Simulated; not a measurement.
# How ZnS refracts light

Wurtzite-2H (ZnS) in the hexagonal space group P6₃mc, a = 3.811 Å and c = 6.234 Å. The program computed the response with PBEsol, from independent transitions between the bands, on a mesh of 12 × 12 × 6 k-points with the bands interpolated in between, with Gaussian lines of 0.17 eV full width. The curves follow from the dielectric function for the field across the optic axis.

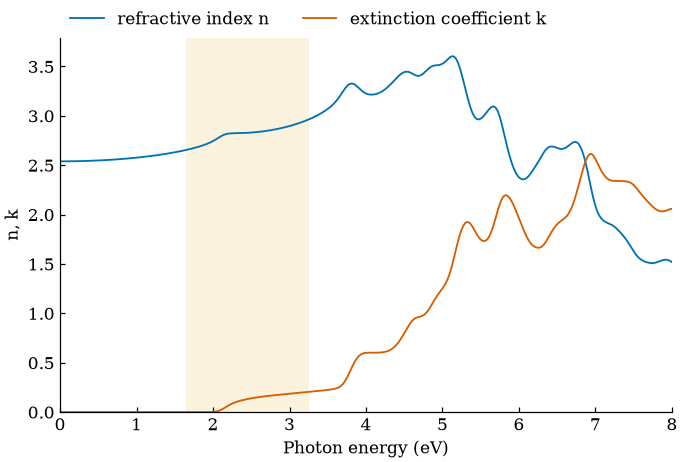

Far below the gap n is 2.54, and at 1 eV it has grown to 2.58. The smallest vertical gap is 2.11 eV. k, which sets how fast the wave dies away, is largest at 7.0 eV (2.61). Visible light is shaded.

Excitons are missing, so measured absorption is stronger near its onset. Local fields are left out too. Since PBEsol tends to underestimate gaps, a measured spectrum probably starts at higher energy, and what the run absorbs below the true gap is an error of the functional.

Run time: 30 s on 4 threads of Intel Xeon Platinum 8581C at 2.10GHz (Emerald Rapids), shared host (SCF, optical response and bands, PBEsol, ZnS, 4 atoms, k-mesh 7×7×4, cutoff 420 eV, dense mesh 12×12×6).
